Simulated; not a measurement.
# Structure of CdAu

CdAu (space group Pmma, No. 51); a = 9.576 Å, b = 3.102 Å and c = 4.901 Å. The picture shows the structure after relaxing cell and atoms with PBEsol.

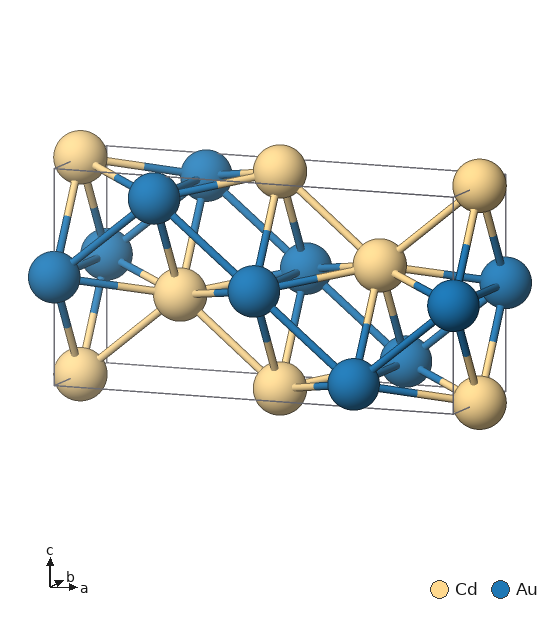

The frame is the conventional cell.

Of the 4 Cd atoms in the cell, 2 have eight Au and four Cd neighbours, eight at 2.90 Å and four at 3.09–3.10 Å, at the corners of a distorted cuboctahedron. The other 2 have eight Au and four Cd neighbours, eight at 2.88–2.92 Å and four at 3.09–3.10 Å, at the corners of a distorted anticuboctahedron. Of the 4 Au atoms in the cell, 2 have eight Cd and four Au neighbours, eight at 2.88–2.92 Å and four at 3.08–3.10 Å, at the corners of a distorted anticuboctahedron. The other 2 have eight Cd and four Au neighbours, eight at 2.89–2.90 Å and four at 3.08–3.10 Å, at the corners of a distorted cuboctahedron.

The conventional cell holds 4 formula units in 145.6 Å³, which makes a density of 14.11 g/cm³.

The run (cell relaxation, PBEsol, CdAu, 8 atoms, k-mesh 4×12×8, cutoff 420 eV) took 3 min on 4 threads of Arm Neoverse V2, shared host.
